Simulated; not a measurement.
# Sb_F in MgF2 (P4_2/mnm), charge −2, part 2 of 2

Wanted: the geometry of Sb_F at charge −2 in MgF2 (P4_2/mnm), and the states that it brings. We take a cell of 72 host atoms with 1 F taken out and 1 Sb put in.

Plane-wave PAW DFT, PBEsol; relaxation and single points of a defect supercell at fixed charge in a uniform background.

So far: The structure; Relaxation, PBEsol.

### Step 2. Relaxation, PBEsol (continued)

Level of this step: plane-wave PAW DFT, PBEsol; relaxation of all atoms of a defect supercell at fixed charge in a uniform background; PAW set soft_1.

The steps of the relaxation:

| step | energy less that of the first step (eV) | largest force component (eV/Å) |
| --- | --- | --- |
| 1 | 0.0000 | 10.3722 |
| 2 | -5.4573 | 4.9033 |
| 3 | -9.2085 | 1.1874 |
| 4 | -10.8149 | 0.4442 |
| 5 | -11.2781 | 0.3898 |
| 6 | -11.5464 | 0.3288 |
| 7 | -11.7957 | 0.3660 |
| 8 | -12.0771 | 0.3452 |
| 9 | -12.3595 | 0.2391 |
| 10 | -12.4702 | 0.2066 |
| 11 | -12.4913 | 0.1167 |
| 12 | -12.4935 | 0.3021 |
| 13 | -12.5744 | 0.0917 |
| 14 | -12.5586 | 0.2445 |
| 15 | -12.5824 | 0.0141 |

Relaxation step 14 was tried and not accepted.

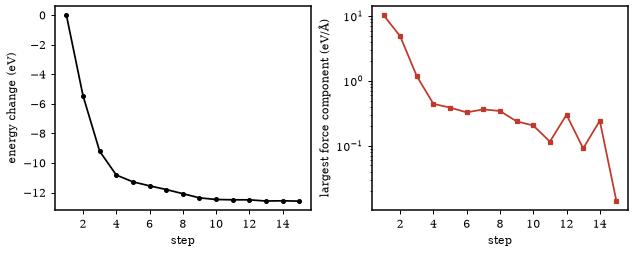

Energy and largest force along the relaxation.

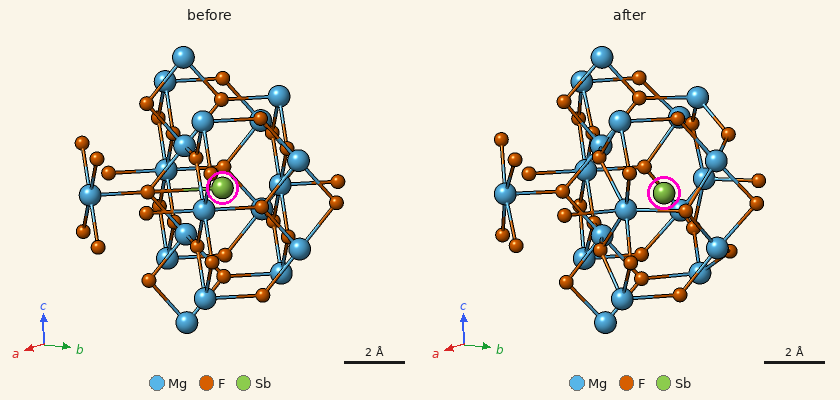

Before and after: the atoms that start within 5 Å of the centre. Sb28, which moves most, is ringed if it is among them.

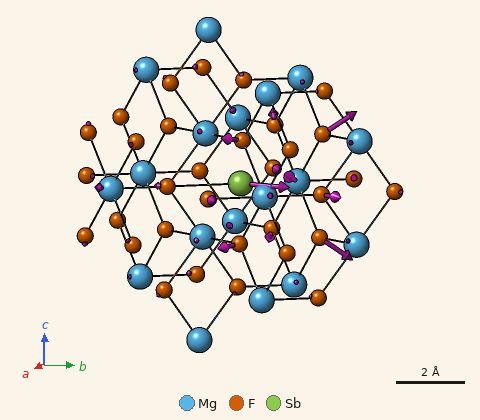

Displacements in the relaxation from the typed sites near the centre, exaggerated, the mean shift taken out; the longest in the cell stands for 1.12 Å.

The atoms that moved most (Å, from the sites as typed, ahead of the random displacement, the mean shift of all atoms taken out):

| atom | dx | dy | dz | length |
| --- | --- | --- | --- | --- |
| Sb28 | 0.264 | 1.093 | -0.005 | 1.125 |
| Mg25 | -0.903 | -0.400 | 0.002 | 0.987 |
| F27 | -0.387 | 0.666 | -0.494 | 0.915 |
| F33 | -0.383 | 0.660 | 0.493 | 0.908 |
| F66 | 0.449 | 0.505 | 0.001 | 0.676 |
| F65 | 0.456 | -0.345 | -0.075 | 0.577 |
| F71 | 0.452 | -0.342 | 0.075 | 0.572 |
| F35 | -0.194 | -0.090 | 0.276 | 0.349 |

The largest force component ends at 0.0141 eV/Å, within the tolerance of 0.02 eV/Å. The energy fell by 12.58 eV, counted from the randomly displaced start.

Neighbours of Sb28 at the end:

| atom | distance (Å) |
| --- | --- |
| Mg25 | 2.576 |
| Mg62 | 2.674 |
| Mg68 | 2.675 |
| Mg61 | 2.858 |
| F33 | 2.997 |
| F27 | 2.997 |
| F66 | 2.999 |
| Mg44 | 3.021 |
| Mg50 | 3.026 |

### Step 3. Single point

Defect states can disperse in a cell of this size, so the energy is taken again at a 2×2×2 shifted mesh, on the relaxed structure. This run also reports how far each state near the gap is spread.

The sampling is now a 2×2×2 shifted mesh.

Contents of qm2.point/input.yaml:

```yaml
crystal:
  checkpoint: "../qm2.relax.run"
  host: checkpoint
total_charge: -2
basis:
  ecutwfc: 420
  xc_grid: 2
hamiltonian:
  xc: pbesol
  pseudopotentials: { kind: paw, paw: { folder: soft_1 }, xc_functional: pbe }
kpoints:
  mp_grid: { grid: [2, 2, 2], shift: [0.5, 0.5, 0.5] }
scf:
  occupations: { method: fermi_dirac, width: 0.01 }
  max_iter: 100
output:
  forces: true
  eigenvalues: true
  charged_corrections:
    epsilon: [2.03, 2.03, 2.06]
    static_epsilon: [5.73, 5.73, 4.84]
    defect_position: [0.401731, 0.598269, 0.5]
  eigenstates: { localisation: true }
  populations: true
checkpoint:
  read: "../qm2.relax.run"
  write: "../qm2.point.run"
  compress: false
  write_wavefunctions: false
  write_every: 100000
```

Run with:

```
> dft run input.yaml --threads 4 --pin off --max-ram 15073MiB --backend cpu --events-out ev --progress --plain --runs-dir out
```

Numbers of over 12 decimals in the logs are rounded to 6 here.

Output:

```text
[...]
crystal.checkpoint: the structure is that of <dir>, a `relax` run, at its step 15: its result, under pbesol at a charge of -2 e; 72 atoms read, 0 with a starting moment; crystal.structure_sha256 for this input is
[...]
Crystal: 72 atoms, lattice volume = 791.292 Å³
Basis set: ecut = 420 eV, 15483 PW (Γ), exchange–correlation on 128×128×128 points (8 copies of the dense FFT grid, shifted against one another)
Bands: 365, of which v1, the nominal top of the filled ones, is band 293 counted from 1 (292 counted from 0)
Symmetry: 1 space group operations
[...]
k-points: 4 of 8 (time reversal used)
[...]
Stability of the state it starts from, as read at its close in the unpolarized treatment: not read negative (Ritz values of 1 − χ₀K, real part plus size of imaginary part, from 1.1 to 1.2, by its mixing steps under no symmetry)
[...]
iter 1 solved again at ethr=5.54e-8 eV; its pass at ethr=3.10e-3 eV (dr2=3.24e-4 eV) is discarded
[...]
SCF iter   4: F=-90014.720465 eV  HF=-90014.720465 eV  |F-HF|=8.32e-9  |Δ(HF+E_count)|=   4.77e-7  Δρ=2.43e-6  dr2=3.10e-8  ethr=1.71e-11  ⟨swp⟩=7.0  Hψ=7046  notcnv=0
SCF 1 converged in 4 iterations: F = -90014.720465 eV  dr2 = 3.10e-8
[...]
SCF converged after 4 iterations
Free energy (F): -90014.720465 eV
[...]
Internal energy: -90014.720465 eV  (E = F + TS)
E sigma→0 (E₀):  -90014.720465 eV
Fermi energy:    8.865600 eV
[...]
--- Forces (eV/Å), atoms counted from 1 ---
  atom   1  Mg     0.00221602     0.00207540    -0.00130697
  atom   2  Mg    -0.01326716     0.01075275     0.00044606
  [... 6 atoms left out ...]
  atom   9  F     -0.00248082    -0.00382602     0.00006931
  [... 5 atoms left out ...]
  atom  15  F     -0.00025501    -0.00169606    -0.00116462
  [... 9 atoms left out ...]
  atom  25  Mg    -0.00319881    -0.00506909    -0.00266911
  [... 2 atoms left out ...]
  atom  28  Sb    -0.01111474     0.00977239     0.00251608
  atom  29  F     -0.00310303    -0.00044608    -0.00402526
  [... 4 atoms left out ...]
  atom  34  F     -0.00563195     0.00408898     0.00384676
  atom  35  F      0.00187230     0.00240365     0.00400058
  [... 12 atoms left out ...]
  atom  48  F     -0.00270528     0.00548009    -0.00039847
  [... 13 atoms left out ...]
  atom  62  Mg     0.00464441    -0.00529841     0.00050377
  [... 5 atoms left out ...]
  atom  68  Mg     0.00839947    -0.00737427     0.00306432
  [... 4 atoms left out ...]
  max |Σ_I F_I| component: 4.41e-5 eV/Å
[...]
F Makov-Payne    = n/a  (the rows are of the electrons' constant alone; dft place-levels tells what screens the charge)
[...]
--- Band table (eV) ---
[...]
[... further k-points left out ...]
--- Löwdin populations: 72 sites ---
  site symbol       q [e]
     0     Mg      8.3513
     1     Mg      8.3497
  [... 6 atoms left out ...]
     8      F      7.7805
  [... 5 atoms left out ...]
    14      F      7.7805
  [... 9 atoms left out ...]
    24     Mg      8.4660
  [... 2 atoms left out ...]
    27     Sb     16.7963
    28      F      7.7822
  [... 4 atoms left out ...]
    33      F      7.7833
    34      F      7.7822
  [... 12 atoms left out ...]
    47      F      7.7825
  [... 13 atoms left out ...]
    61     Mg      8.4514
  [... 5 atoms left out ...]
    67     Mg      8.4513
  [... 4 atoms left out ...]
  spilling = 0.004537 (of n_electrons = 586.000000)
```

It took 66 s on 4 threads of Intel Xeon Platinum 8175M at 2.50GHz (Skylake/Cascade Lake), shared host; peak memory 5 GiB.

Reading the cycles: dr2 is the Hartree energy of the density residual (eV), the measure of convergence; HF is the Harris–Foulkes estimate of the energy, which meets the free energy F at convergence.

Under PBEsol at a 2×2×2 shifted mesh the largest force component on this structure is 0.01 eV/Å.

States next to the filling edge at the first k-point, on the run's own zero (eigenstates.tsv). The participation number counts the atoms that a state is spread over, of 72; bands count from 0.

| spin | band | energy (eV) | occupation | participation | largest share on | share |
| --- | --- | --- | --- | --- | --- | --- |
| both | 287 | 2.946 | 2.00 | 4.4 | F27 | 0.35 |
| both | 288 | 3.188 | 2.00 | 4.1 | F27 | 0.34 |
| both | 289 | 3.270 | 2.00 | 4.3 | F33 | 0.33 |
| both | 290 | 6.850 | 2.00 | 4.1 | Sb28 | 0.46 |
| both | 291 | 7.017 | 2.00 | 4.4 | Sb28 | 0.45 |
| both | 292 | 7.498 | 2.00 | 3.8 | Sb28 | 0.50 |
| both | 293 | 10.249 | 0.00 | 65.5 | Sb28 | 0.03 |
| both | 294 | 11.340 | 0.00 | 51.3 | F12 | 0.04 |
| both | 295 | 11.423 | 0.00 | 57.1 | F64 | 0.03 |
| both | 296 | 11.573 | 0.00 | 56.9 | F51 | 0.04 |
| both | 297 | 12.095 | 0.00 | 42.6 | Sb28 | 0.06 |

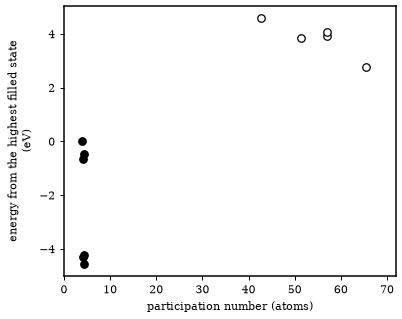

States next to the filling edge at the first k-point: energy against spread. Filled marks are occupied, open marks empty.

Under PBEsol at the first k-point of a 2×2×2 shifted mesh, the highest filled state is spread over 4 of 72 atoms, and the lowest empty one, 2.75 eV above it, is spread over 66 of 72 atoms.

Valence electrons by atom (Löwdin), nearest atoms first, with the excess over far atoms of the same element, which can also hold differences between inequivalent host sites (the log counts sites from 0):

| atom | distance from the centre (Å) | electrons | excess |
| --- | --- | --- | --- |
| Sb28 | 1.12 | 16.796 | - |
| Mg68 | 2.09 | 8.451 | 0.100 |
| Mg62 | 2.10 | 8.451 | 0.100 |
| Mg25 | 2.52 | 8.466 | 0.115 |
| F48 | 2.70 | 7.783 | 0.003 |
| F15 | 2.82 | 7.781 | 0.001 |
| F9 | 2.83 | 7.781 | 0.001 |
| F35 | 3.12 | 7.782 | 0.003 |

### Step 4. What came out

- charge: −2
- total moment: none, the run has no spin polarisation
- energy gained in the first finished relaxation of this state as set up: 12.58 eV, from the randomly displaced start
- largest displacement from the ideal sites: 1.12 Å
- neighbours of Sb28: Mg 2.58, Mg 2.67, Mg 2.68, Mg 2.86, F 3.00, F 3.00, F 3.00, Mg 3.02, Mg 3.03 Å
- move of Sb28 off its site: 1.12 Å
- highest filled state at the first k-point: spread over 4 of 72 atoms
- lowest empty state at the first k-point: 2.75 eV above it, spread over 66 of 72 atoms

What this shows: At charge −2 the cell relaxes by 12.58 eV from its start (a figure that depends in part on that start) in its first finished relaxation; after the last one (PBEsol) atoms stand up to 1.12 Å from the ideal sites; at the first k-point the highest filled state is spread over 4 of 72 atoms and the lowest empty one lies 2.75 eV above it. The energy fell by 12.582 eV from the randomly displaced start; against the sites as typed, Sb28 ends farthest off, by 1.12 Å, once the mean shift is taken out. Sb28 ends 1.12 Å from where it was put, so the defect's name tells the start alone. Limits: PBEsol makes the gap too small and tends to spread out bound carriers; spin–orbit coupling, which can matter with heavy atoms, is left out.

[Logs are printed without paths, hosts, clocks, repeated set-up lines and the standing remarks that a program may print on its own settings, such as how far it seeks lower states.]

[Hosts, paths, dates, database ids (printed as entryN), source tags and the programs' standing remarks are cut or masked in the printed files.]

[A defect's name tells the site on which it was built; relaxed atoms can leave that site.]

[For some hosts the program warned that the k-mesh of the response run may be too coarse for force constants and the static dielectric constant; such warnings are not shown here.]
